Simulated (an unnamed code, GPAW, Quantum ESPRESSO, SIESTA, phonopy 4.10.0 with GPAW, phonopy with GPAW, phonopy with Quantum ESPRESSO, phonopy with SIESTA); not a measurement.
# WS2 (Tungstenite): frozen phonons in the unit cell, part 3 of 3

Wanted: relaxed cell and Γ modes of WS2 (Tungstenite), from more than one program.

Quantum ESPRESSO 7.5; DFT LDA, scalar-relativistic, plane waves, JTH PAW pseudopotentials (first level; the others are named where they enter).

So far, highest optical zone-centre mode (no LO-TO term) (cm⁻¹): step 5 (from forces to phonons, Quantum ESPRESSO LDA (own cell)) 442; step 8 (force constants by phonopy, SIESTA LDA SZP) 442.

The database entry behind the starting cell differs from later determinations by our own check (an axis about 1.4 % long against later determinations), so it need not match the best structure at ambient conditions.

## Step 12: Force constants by phonopy, GPAW LDA szp(dzp)

Level of this step: DFT LDA, scalar-relativistic, numerical atomic orbitals (szp(dzp)), GPAW PAW setups (phonopy 4.10.0 with GPAW).

Contents of phonons.py:

```python
import numpy as np
import phonopy

ph = phonopy.load('phonopy_disp.yaml', produce_fc=False, is_nac=False)
f = np.load('forces.npy')
ph.forces = f - f.mean(axis=1, keepdims=True)
ph.produce_force_constants()
ph.symmetrize_force_constants()
ph.run_qpoints([[0, 0, 0]])
print('THz', np.round(ph.qpoints.frequencies[0], 3))
ph.set_irreps([0, 0, 0], degeneracy_tolerance=0.05)
ph.show_irreps()
```

Command:

```
> python phonons.py
```

Log:

```text
THz [-1.827 -1.49  -1.49  -0.     0.     0.     8.295  8.295  8.39   8.39
 10.438 10.438 10.761 10.761 11.571 11.801 12.859 13.185]

-------------------------------
  Irreducible representations
-------------------------------
q-point: [0. 0. 0.]
Point group: 6/mmm
Point group at q-point: 6/mmm

Original rotation matrices:

     1         2         3         4         5         6
 --------  --------  --------  --------  --------  --------
  1  0  0  -1  0  0   1 -1  0  -1  1  0   0 -1  0   0  1  0
  0  1  0   0 -1  0   1  0  0  -1  0  0   1 -1  0  -1  1  0
  0  0  1   0  0 -1   0  0  1   0  0 -1   0  0  1   0  0 -1

     7         8         9        10        11        12
 --------  --------  --------  --------  --------  --------
[...]
13        14        15        16        17        18
 --------  --------  --------  --------  --------  --------
[...]
19        20        21        22        23        24
[...]
Transformation matrix:

 1.000 -0.000  0.000
 0.000  1.000  0.000
 0.000  0.000  1.000

[...]
C2''       sgv       C2'       sgd      C2''       sgv
 --------  --------  --------  --------  --------  --------
[...]
C2'       sgd      C2''       sgv       C2'       sgd
 --------  --------  --------  --------  --------  --------
[...]
1  0  0  -1  0  0   1 -1  0  -1  1  0   0 -1  0   0  1  0
  0  0 -1   0  0  1   0  0 -1   0  0  1   0  0 -1   0  0  1

Character table:

  1 (  -1.827): B1g
    ( 1,   0.0) ( 1,   0.0) ( 1, 180.0) ( 1, 180.0) ( 1,   0.0) ( 1,   0.0)
    ( 1, 180.0) ( 1, 180.0) ( 1,   0.0) ( 1,   0.0) ( 1, 180.0) ( 1, 180.0)
    ( 1, 180.0) ( 1, 180.0) ( 1,   0.0) ( 1,   0.0) ( 1, 180.0) ( 1, 180.0)
[...]
2 (  -1.490): E2g
[...]
4 (   0.000): Not found. Try adjusting tolerance value in IRREPS.
[...]
7 (   8.295): E2u
[...]
9 (   8.390): E1g
[...]
11 (  10.438): E2g
[...]
13 (  10.761): E1u
[...]
15 (  11.571): B2u
[...]
16 (  11.801): A1g
[...]
17 (  12.859): B1g
[...]
18 (  13.185): A2u
[...]
( 1, 180.0) ( 1,   0.0) ( 1, 180.0) ( 1,   0.0) ( 1, 180.0) ( 1,   0.0)
    ( 1, 180.0) ( 1,   0.0) ( 1, 180.0) ( 1,   0.0) ( 1, 180.0) ( 1,   0.0)
```

Numbers from this step:

```
highest optical zone-centre mode (no LO-TO term) : 439.8 cm⁻¹
lowest optical zone-centre mode                  : -60.94 cm⁻¹
```

No LO-TO term; unit eigenvectors of the mass-weighted matrix. The modes at Γ (shares of kinetic energy by element, %) (negative means imaginary):

```tsv
mode	frequency (cm⁻¹)	W %	S %
1	-60.9	70	30
2	-49.7	71	29
3	-49.7	71	29
4	0.0	74	26
5	0.0	74	26
6	0.0	74	26
7	276.7	0	100
8	276.7	0	100
9	279.9	0	100
10	279.9	0	100
11	348.2	29	71
12	348.2	29	71
13	358.9	26	74
14	358.9	26	74
15	386.0	0	100
16	393.6	0	100
17	428.9	30	70
18	439.8	26	74
```

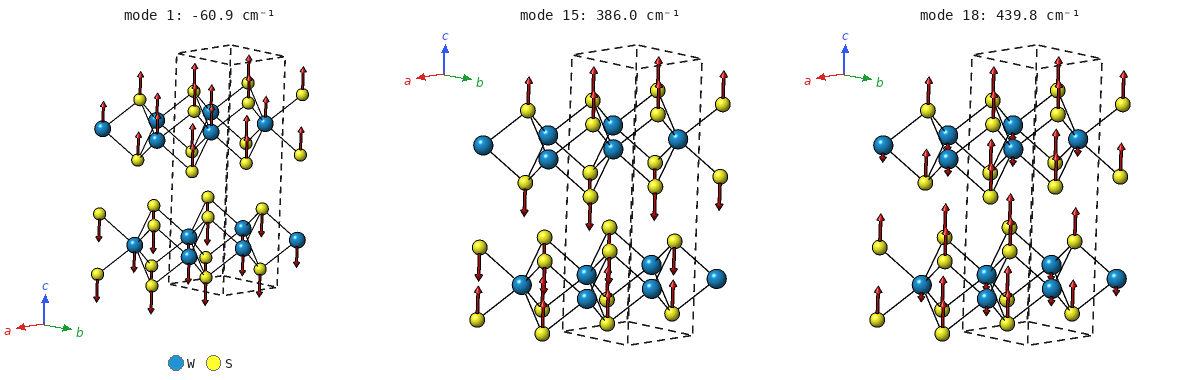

Displacement patterns of modes 1, 15 and 18 at Γ; arrows are exaggerated. 3×2×1 cells are drawn.

The highest optical mode goes from 441.6 cm⁻¹ in the first level to 439.8 cm⁻¹ in the same cell. An imaginary mode of 61i cm⁻¹ appears.

## Step 13: Side by side: Quantum ESPRESSO LDA JTH PAW 40 (own cell) and GPAW LDA szp(dzp)

Modes are paired by rank here, not by symmetry.

Worked out from the results:

| Quantity | Value |
| --- | --- |
| root-mean-square difference | 42.1 cm⁻¹ |
| largest difference | 93.13 cm⁻¹ |

The 12 of 15 modes that differ most. Frequencies side by side:

```tsv
q (reciprocal lattice)	mode	Quantum ESPRESSO LDA JTH PAW 40 (own cell) (cm⁻¹)	GPAW LDA szp(dzp) (cm⁻¹)
0 0 0	4	27.79	-60.94
0 0 0	5	27.79	-49.71
0 0 0	6	43.42	-49.71
0 0 0	7	298	276.7
0 0 0	8	298	276.7
0 0 0	9	300.4	279.9
0 0 0	10	300.4	279.9
0 0 0	11	358.6	348.2
0 0 0	12	358.6	348.2
0 0 0	15	419.2	386
0 0 0	16	423.2	393.6
0 0 0	17	438.2	428.9
```

The largest difference on the solved modes is 93.1 cm⁻¹, 21 % of the first level's highest frequency, between 43 and 50i cm⁻¹ as paired by rank.

## Step 14: All levels side by side

Results are set side by side.

Optical modes at the zone centre, no LO-TO term. Levels:

```tsv
level	volume (Å³/atom)	highest (cm⁻¹)	median (cm⁻¹)	lowest optical (cm⁻¹)	imaginary modes
Quantum ESPRESSO LDA JTH PAW 40 (own cell)	17.16	441.6	358.6	27.8	0
SIESTA LDA SZP	17.16	441.9	360.8	48.8	0
GPAW LDA szp(dzp)	17.16	439.8	348.2	-60.9	3
```

The highest mode spans 439.8 to 441.9 cm⁻¹ over the rows.

## Step 15: Outcome

| Item | Value |
| --- | --- |
| space group after relaxation | P6_3/mmc |
| highest and lowest optical mode, Quantum ESPRESSO LDA JTH PAW 40 (own cell) | 442 and 28 cm⁻¹ |
| highest and lowest optical mode, SIESTA LDA SZP | 442 and 49 cm⁻¹ |
| highest and lowest optical mode, GPAW LDA szp(dzp) | 440 and -61 cm⁻¹ |
| highest optical zone-centre mode (no LO-TO term) (first level) | 441.6 cm⁻¹ |

What this shows: With Quantum ESPRESSO LDA the optical modes of WS2 (Tungstenite) at the zone centre run from 28 to 442 cm⁻¹, so it is stable at Γ. Without the LO-TO term the highest polar mode is the transverse one. In the first level's cell, SIESTA LDA SZP misses Quantum ESPRESSO LDA JTH PAW 40 by 2.3 %, and GPAW LDA szp(dzp), the farthest, misses it by 9.5 % of its highest frequency (root mean square). SIESTA LDA SZP and GPAW LDA szp(dzp) stand 12 % apart by the same measure. Imaginary modes count as negative numbers here; near zero a small change of the force constants moves a frequency far, so these shares overstate differences in soft modes and another measure could rank the levels otherwise. The forces of GPAW LDA szp(dzp) don't sum to zero, a ripple of the grid, which takes part in the differences above. Where modes are paired by rank, a crossing of modes can hide larger changes than these shares show. Only GPAW LDA szp(dzp) has imaginary modes at the zone centre. No LO-TO term was added to the displaced-cell results, so polar modes near Γ lack their splitting. These are harmonic frequencies at zero temperature: anharmonic shifts and linewidths and thermal expansion are left out. Spin-orbit coupling is left out, which can matter for the heavy elements here. The unnamed code's run uses PAW files made for PBE under another functional.

Wall times in the study that this comes from, which may hold more runs than are used here (LDA, WS2, 6 atoms), on shared hosts:

| program | run | k-mesh | cutoff | basis | supercell | hardware | wall time |
| --- | --- | --- | --- | --- | --- | --- | --- |
| unnamed code | SCF | 6×6×2 | 420 eV | – | – | 4 threads of Arm Neoverse V1 | 1 s |

[Host names and launcher messages were left out of these logs when they were recorded.]

[Logs are printed without paths, hosts, clocks, repeated set-up lines and the standing remarks that a program may print on its own settings, such as how far it seeks lower states.]

[Hosts, paths, dates, database ids (printed as entryN), source tags and the programs' standing remarks are cut or masked in the printed files.]
